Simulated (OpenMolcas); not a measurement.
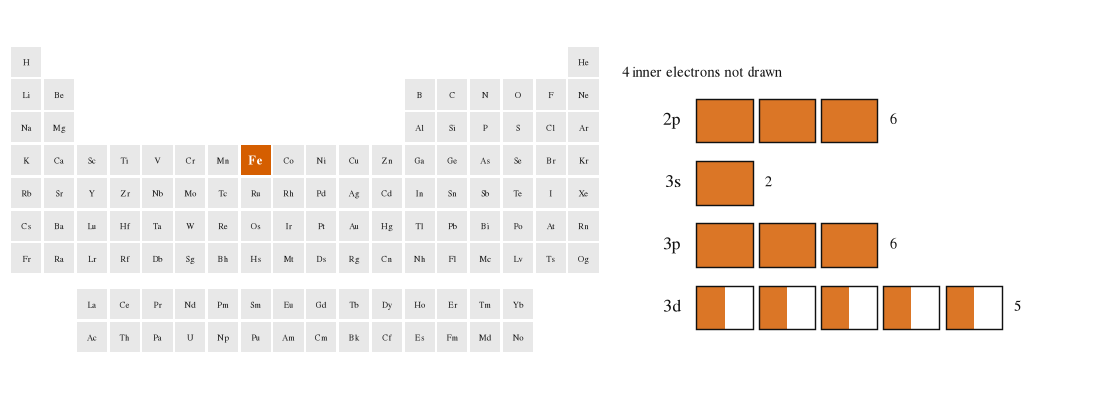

Left, the place of iron in the periodic table; right, the outer shells of the leading configuration of the lowest level: a box for each of the 2l + 1 orbitals, shaded by the share of the shell that is filled, with the electron count at the right.

Fe³⁺: multiconfigurational calculation (part 1 of 2)

Fe³⁺, among 5 point charges of −1.5 e at 1.94 Å, trigonal bipyramid (D3h), whose field is part of the energies. Computed at this level: state-averaged CASSCF, active space 5 electrons in the shell 3d, basis ANO-RCC-VDZP, DKH2 scalar Hamiltonian, spin-orbit coupling by RASSI with atomic mean-field integrals (OpenMolcas).

## Input file
```
&GATEWAY
Coord
1

Fe 0.0 0.0 0.0
Basis=ANO-RCC-VDZP
Group=NoSym
NoMove
AngMom=0.0 0.0 0.0
AMFI
XField
5 Angstrom 0
1.940000 0.000000 0.000000 -1.500000
-0.970000 1.680089 0.000000 -1.500000
-0.970000 -1.680089 0.000000 -1.500000
0.000000 0.000000 1.940000 -1.500000
0.000000 0.000000 -1.940000 -1.500000
&SEWARD
&RASSCF
FileOrb=start.orb
Symmetry=1
Spin=6
nActEl=5 0 0
Inactive=9
Ras2=5
CIRoot=1 1 1
SDav=1
CIMx=300
Iter=120 100
PrWF=0.3
OrbListing=Nothing
MaxOrb=0
>>> COPY $Project.JobIph JOB001
&RASSCF
FileOrb=start.orb
Symmetry=1
Spin=4
nActEl=5 0 0
Inactive=9
Ras2=5
CIRoot=24 24 1
SDav=24
CIMx=300
Iter=120 100
PrWF=0.3
OrbListing=Nothing
MaxOrb=0
>>> COPY $Project.JobIph JOB002
&RASSCF
FileOrb=start.orb
Symmetry=1
Spin=2
nActEl=5 0 0
Inactive=9
Ras2=5
CIRoot=75 75 1
SDav=75
CIMx=300
Iter=120 100
PrWF=0.3
OrbListing=Nothing
MaxOrb=0
>>> COPY $Project.JobIph JOB003
&RASSI
NrOfJobIphs=3 1 24 75
1
1 2 3 4 5 6 7 8 9 10 11 12 13 14 15 16 17 18 19 20 21 22 23 24
1 2 3 4 5 6 7 8 9 10 11 12 13 14 15 16 17 18 19 20 21 22 23 24 25 26 27
28 29 30 31 32 33 34 35 36 37 38 39 40 41 42 43 44 45 46 47 48 49 50 51
52 53 54 55 56 57 58 59 60 61 62 63 64 65 66 67 68 69 70 71 72 73 74 75
IphNames
JOB001
JOB002
JOB003
EJob
SpinOrbit
DIPRint=1.0
SOCoupling=1000.0
Subsets=2
Property=9
'ANGMOM' 1 'ANGMOM' 2 'ANGMOM' 3 'MLTPL  1' 1 'MLTPL  1' 2 'MLTPL  1' 3
'AMFI' 1 'AMFI' 2 'AMFI' 3
SOProperty=3
'ANGMOM' 1 'ANGMOM' 2 'ANGMOM' 3
```

The file start.orb holds starting orbitals from an earlier step. A driver script formed the levels outside the program, from RASSI's spin-orbit matrix and the active-space energies, averaged over the components of each term or state.

Hardware: 1 thread of Arm Neoverse V2, 24 GiB of memory available, shared host.

Launched with:
```bash
OMP_NUM_THREADS=1 MOLCAS_MEM=1689 MOLCAS_PROJECT=a pymolcas a.inp > a.log  # once for each step of the input, in one work folder
```

## The program's output (extracts)
```
--- SEWARD ---
Basis set label: FE.ANO-RCC...5S4P2D1F.

      Electronic valence basis set:
      ------------------
      Associated Effective Charge  26.000000 au
      Associated Actual Charge     26.000000 au
      Nuclear Model: Point charge

      Shell  nPrim  nBasis  Cartesian Spherical Contaminant
         s      21       5        X
         p      15       4        X
         d      10       2                 X
         f       6       1                 X
                  Relativistic Douglas-Kroll-Hess integrals:
                    - DKH order of Hamiltonian: 2
                    - DKH order of Properties : 0
                  Atomic mean-field integrals
--- RASSCF ---
Wave function specifications:
      -----------------------------

      Number of closed shell electrons          18
      Number of electrons in active shells       5
      Max number of holes in RAS1 space          0
      Max nr of electrons in RAS3 space          0
      Number of inactive orbitals                9
      Number of active orbitals                  5
      Number of secondary orbitals              20
      Spin quantum number                      2.5
      State symmetry                             1
Orbital specifications:
      -----------------------

      Symmetry species                           1
                                                 a
      Frozen orbitals                            0
      Inactive orbitals                          9
      Active orbitals                            5
      RAS1 orbitals                              0
      RAS2 orbitals                              5
      RAS3 orbitals                              0
      Secondary orbitals                        20
      Deleted orbitals                           0
      Number of basis functions                 34
      Number of CSFs                             1
      Number of root(s) required                 1
      Iter CI   SX   CI       RASSCF       Energy    max ROT     max BLB   max BLB  Level Ln srch  Step   QN
          iter iter root      energy       change     param      element    value   shift minimum  type update
 Nr of preliminary CI iterations:   1
      Total energies have been shifted. Add                -1000.00 au
        1   1    7    1  -275.33438553    0.00E+00  -1.93E-01*   9  22 1 -3.88E-01*  0.00   0.00    SX    NO
        2   1    7    1  -275.58062517   -2.46E-01*  5.92E-02    7  20 1  2.81E-01*  0.24   0.00    SX    NO
        3   1    7    1  -275.61025026   -2.96E-02*  3.65E-02    9  22 1 -8.78E-02*  0.07   0.00    SX    NO
        4   1    7    1  -275.61532967   -5.08E-03*  2.00E-02    8  21 1  5.76E-02*  0.15   0.00    SX    NO
        5   1    6    1  -275.61718481   -1.86E-03* -7.02E-03    9  22 1 -3.10E-02*  0.10   0.65    QN   YES
        6   1    5    1  -275.61797981   -7.95E-04*  2.60E-04    9  22 1 -6.12E-04*  0.12   1.02    QN   YES
        7   1    4    1  -275.61798009   -2.79E-07*  1.54E-04   12  16 1 -8.03E-05   0.12   0.91    QN   YES
        8   1    4    1  -275.61798011   -1.49E-08* -3.89E-05    8  21 1  3.25E-05   0.12   0.76    QN   YES
        9   1    3    1  -275.61798011   -2.72E-09  -3.31E-06    8  10 1 -7.65E-06   0.12   1.06    QN   YES
      Convergence after  9 iterations
       10   1    3    1  -275.61798011   -7.19E-11  -3.31E-06    8  10 1 -1.85E-06   0.12   1.06    QN   YES
      Natural orbitals and occupation numbers for root  1
      sym 1:   1.000000   1.000000   1.000000   1.000000   1.000000
::    RASSCF root number  1 Total energy:  -1275.61798011
--- RASSCF ---
Wave function specifications:
      -----------------------------

      Number of closed shell electrons          18
      Number of electrons in active shells       5
      Max number of holes in RAS1 space          0
      Max nr of electrons in RAS3 space          0
      Number of inactive orbitals                9
      Number of active orbitals                  5
      Number of secondary orbitals              20
      Spin quantum number                      1.5
      State symmetry                             1
Orbital specifications:
      -----------------------

      Symmetry species                           1
                                                 a
      Frozen orbitals                            0
      Inactive orbitals                          9
      Active orbitals                            5
      RAS1 orbitals                              0
      RAS2 orbitals                              5
      RAS3 orbitals                              0
      Secondary orbitals                        20
      Deleted orbitals                           0
      Number of basis functions                 34
      Number of CSFs                            24
      Number of root(s) required                24
      Iter CI   SX   CI       RASSCF       Energy    max ROT     max BLB   max BLB  Level Ln srch  Step   QN
          iter iter root      energy       change     param      element    value   shift minimum  type update
 Nr of preliminary CI iterations:   1
      Total energies have been shifted. Add                -1000.00 au
        1   1    6    0  -275.40134189    0.00E+00   1.66E-02   12  25 1 -2.38E-02*  0.12   0.00    SX    NO
        2   1    6    0  -275.40257358   -1.23E-03*  6.12E-03    9  22 1 -2.38E-02*  0.09   0.00    SX    NO
        3   1    6    0  -275.40277839   -2.05E-04*  4.21E-03    8  21 1  1.03E-02*  0.10   0.00    SX    NO
        4   1    6    0  -275.40284616   -6.78E-05* -2.38E-03    8  21 1 -6.62E-03*  0.09   0.00    SX    NO
        5   1    6    0  -275.40286899   -2.28E-05* -8.89E-04    8  21 1  3.81E-03*  0.10   0.63    QN   YES
        6   1    4    0  -275.40288127   -1.23E-05* -7.46E-06   11  24 1 -1.50E-05   0.10   1.01    QN   YES
        7   1    3    0  -275.40288127   -5.70E-10   2.92E-06    9  22 1 -2.18E-06   0.10   1.01    QN   YES
      Convergence after  7 iterations
        8   1    3    0  -275.40288127   -7.73E-12   2.92E-06   12  16 1 -5.62E-07   0.10   1.01    QN   YES
      Natural orbitals and occupation numbers for root  1
      sym 1:   0.953610   1.565551   0.433375   1.046390   1.001074
      Natural orbitals and occupation numbers for root  2
      sym 1:   0.953610   1.046390   0.433375   1.565551   1.001074
      Natural orbitals and occupation numbers for root  3
      sym 1:   1.000000   1.000000   0.873314   1.126686   1.000000
::    RASSCF root number  1 Total energy:  -1275.45158021
::    RASSCF root number  2 Total energy:  -1275.45158021
::    RASSCF root number  3 Total energy:  -1275.44913756
::    RASSCF root number  4 Total energy:  -1275.44913756
::    RASSCF root number  5 Total energy:  -1275.44863850
::    RASSCF root number  6 Total energy:  -1275.44859321
::    RASSCF root number  7 Total energy:  -1275.44851839
::    RASSCF root number  8 Total energy:  -1275.44851839
::    RASSCF root number  9 Total energy:  -1275.44748751
::    RASSCF root number 10 Total energy:  -1275.42248033
::    RASSCF root number 11 Total energy:  -1275.42075070
::    RASSCF root number 12 Total energy:  -1275.42075070
::    RASSCF root number 13 Total energy:  -1275.40840499
::    RASSCF root number 14 Total energy:  -1275.40840499
::    RASSCF root number 15 Total energy:  -1275.40707922
::    RASSCF root number 16 Total energy:  -1275.40524861
::    RASSCF root number 17 Total energy:  -1275.40524861
::    RASSCF root number 18 Total energy:  -1275.33485022
::    RASSCF root number 19 Total energy:  -1275.33469631
::    RASSCF root number 20 Total energy:  -1275.33469252
::    RASSCF root number 21 Total energy:  -1275.33289884
::    RASSCF root number 22 Total energy:  -1275.33289884
::    RASSCF root number 23 Total energy:  -1275.32877699
::    RASSCF root number 24 Total energy:  -1275.32877699
--- RASSCF ---
Wave function specifications:
      -----------------------------

      Number of closed shell electrons          18
      Number of electrons in active shells       5
      Max number of holes in RAS1 space          0
      Max nr of electrons in RAS3 space          0
      Number of inactive orbitals                9
      Number of active orbitals                  5
      Number of secondary orbitals              20
      Spin quantum number                      0.5
      State symmetry                             1
Orbital specifications:
      -----------------------

      Symmetry species                           1
                                                 a
      Frozen orbitals                            0
      Inactive orbitals                          9
      Active orbitals                            5
      RAS1 orbitals                              0
      RAS2 orbitals                              5
      RAS3 orbitals                              0
      Secondary orbitals                        20
      Deleted orbitals                           0
      Number of basis functions                 34
      Number of CSFs                            75
      Number of root(s) required                75
      Iter CI   SX   CI       RASSCF       Energy    max ROT     max BLB   max BLB  Level Ln srch  Step   QN
          iter iter root      energy       change     param      element    value   shift minimum  type update
 Nr of preliminary CI iterations:   1
      Total energies have been shifted. Add                -1000.00 au
        1   1    6    0  -275.27475024    0.00E+00   9.81E-03   12  25 1 -1.41E-02*  0.09   0.00    SX    NO
        2   1    6    0  -275.27519084   -4.41E-04*  3.81E-03    9  22 1 -1.47E-02*  0.08   0.00    SX    NO
        3   1    6    0  -275.27526884   -7.80E-05*  2.64E-03    8  21 1  6.62E-03*  0.09   0.00    SX    NO
        4   1    6    0  -275.27529583   -2.70E-05*  1.54E-03    9  22 1 -4.33E-03*  0.08   0.00    SX    NO
        5   1    6    0  -275.27530546   -9.63E-06*  5.83E-04    8  21 1  2.56E-03*  0.08   0.62    QN   YES
        6   1    4    0  -275.27531101   -5.55E-06* -3.44E-06   11  24 1 -6.83E-06   0.08   1.00    QN   YES
        7   1    2    0  -275.27531101   -1.22E-10   2.41E-07    9  22 1 -1.14E-06   0.08   1.05    QN   YES
      Convergence after  7 iterations
        8   1    2    0  -275.27531101   -1.82E-12   2.41E-07    9  22 1 -1.38E-07   0.08   1.05    QN   YES
      Natural orbitals and occupation numbers for root  1
      sym 1:   1.230425   1.230415   0.539159   0.999714   1.000286
      Natural orbitals and occupation numbers for root  2
      sym 1:   1.230425   1.230415   0.539159   1.000286   0.999714
      Natural orbitals and occupation numbers for root  3
      sym 1:   1.225692   1.227183   0.659606   0.873576   1.013943
::    RASSCF root number  1 Total energy:  -1275.37942131
::    RASSCF root number  2 Total energy:  -1275.37942131
::    RASSCF root number  3 Total energy:  -1275.37855219
::    RASSCF root number  4 Total energy:  -1275.37855219
::    RASSCF root number  5 Total energy:  -1275.37767547
::    RASSCF root number  6 Total energy:  -1275.37767547
::    RASSCF root number  7 Total energy:  -1275.37764600
::    RASSCF root number  8 Total energy:  -1275.37761056
::    RASSCF root number  9 Total energy:  -1275.37688288
::    RASSCF root number 10 Total energy:  -1275.37666253
::    RASSCF root number 11 Total energy:  -1275.37666201
::    RASSCF root number 12 Total energy:  -1275.37643486
::    RASSCF root number 13 Total energy:  -1275.37643486
::    RASSCF root number 14 Total energy:  -1275.35175414
::    RASSCF root number 15 Total energy:  -1275.35175414
::    RASSCF root number 16 Total energy:  -1275.34665113
::    RASSCF root number 17 Total energy:  -1275.34665113
::    RASSCF root number 18 Total energy:  -1275.34416861
::    RASSCF root number 19 Total energy:  -1275.33955609
::    RASSCF root number 20 Total energy:  -1275.33937327
::    RASSCF root number 21 Total energy:  -1275.33930594
::    RASSCF root number 22 Total energy:  -1275.33834432
::    RASSCF root number 23 Total energy:  -1275.33834432
::    RASSCF root number 24 Total energy:  -1275.33307322
::    RASSCF root number 25 Total energy:  -1275.33307322
::    RASSCF root number 26 Total energy:  -1275.32710820
::    RASSCF root number 27 Total energy:  -1275.32710820
::    RASSCF root number 28 Total energy:  -1275.32396451
::    RASSCF root number 29 Total energy:  -1275.32395340
::    RASSCF root number 30 Total energy:  -1275.32318937
```

(Continued in part 2.) Outcome of the run: converged.

Run time: the OpenMolcas run behind this took 21 s of wall time on one thread of Arm Neoverse V2. The machine was shared, so the time is rough.
